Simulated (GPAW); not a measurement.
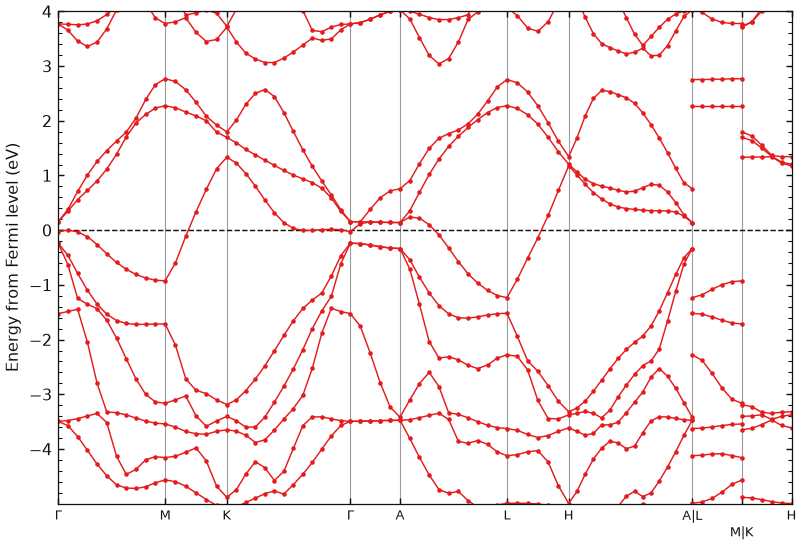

Band structure. Energies are counted from the Fermi level.

Q: What lattice type does the k path imply?

A: A hexagonal (primitive) lattice: the path Γ–M–K–Γ–A–L–H–A|L–M|K–H runs through the special points of its Brillouin zone.

The material is TaSeS, space group P3m1 (No. 156), 3 atoms in the cell; a = 3.433 Å, c = 6.400 Å (hexagonal axes).

Method: PBEsol, PAW data sets generated in the run's folder for this functional, no spin polarisation, no spin-orbit coupling, 7×7×4 k mesh, 600 eV cutoff, Fermi-Dirac smearing of 0.05 eV (GPAW 26.7.0).

Q: Does this material conduct, going by its bands?

A: A metal: bands cross the Fermi level along this path.

Q: Which levels at M lie nearest to the Fermi level?

A: At M the nearest levels lie 0.93 eV below and 2.27 eV above the Fermi level.

Spin-orbit coupling is left out, which matters for Ta and Se. The k mesh is thin for a metal, so its Fermi level is uncertain. The cell is at −4 GPa in this functional. The cell comes from a database of computed structures, and whether it is the stable form of this composition wasn't checked. Bands are joined in order of energy, so crossings between the computed points show as kinks or gaps.

The PBEsol band structure behind this (3 atoms in its input) took 70 s of wall time on one thread of Arm Neoverse V2. The host was shared with other jobs.
